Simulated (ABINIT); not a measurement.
# BN: what the fields show

```
CELL_PARAMETERS angstrom
2.50326 0.00000 0.00000
0.00000 6.99063 0.00000
0.00000 0.00000 4.33218
ATOMIC_POSITIONS crystal
N 0.50000 0.00000 0.16665
N 0.00000 0.50000 0.16665
N 0.00000 0.00000 0.66665
N 0.50000 0.50000 0.66665
B 0.00000 0.00000 0.00005
B 0.50000 0.50000 0.00005
B 0.50000 0.00000 0.50005
B 0.00000 0.50000 0.50005
```

Space group Fmm2; a structure from a database of computed crystals, not necessarily the ambient phase.

Computed with Kohn-Sham DFT of a periodic cell, TB-mBJ, JTH PAW LDA v2.0 (ABINIT 10.8.3).

In a PAW calculation such maps are meaningful between the atoms, not at the nuclei.

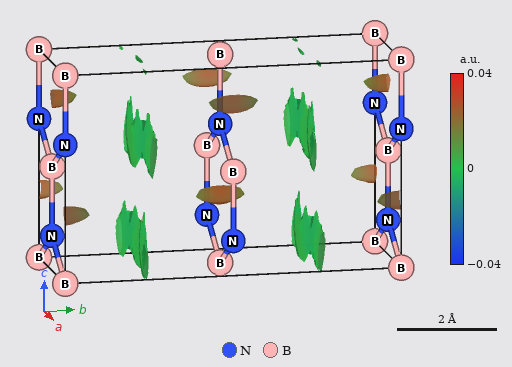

Figure 1. Non-covalent interaction (NCI) plot: the surface where the reduced density gradient is 0.5, for densities under 0.05 a.u., coloured by sign(λ₂)ρ; seen slightly off an axis.

**What holds or crowds the atoms apart from the covalent bonds?**

Between B on one side and N on the other: a weak contact (green) (×8); inside the ring or cage of B and N: steric crowding (red) (×4).

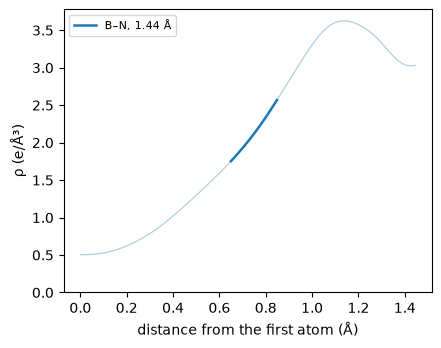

Figure 2. Valence charge density (pseudo) along straight lines between neighbouring atoms. Thin, pale parts lie inside the atomic spheres.

**What can be read from the curves?**

B–N (1.44 Å): ρ is about 2 e/Å³ halfway.

**Metal or insulator at this level of theory?**

It is gapped, with a Kohn–Sham gap of 5.5 eV on the k-point mesh, an upper bound to the gap of this method.

The TB-mBJ band structure behind this (2 atoms in its input) took 22 min on one thread of Arm Neoverse V1. Launch command: `abinit run.abi > log 2>&1`. The host was shared with other jobs, which can slow a run.
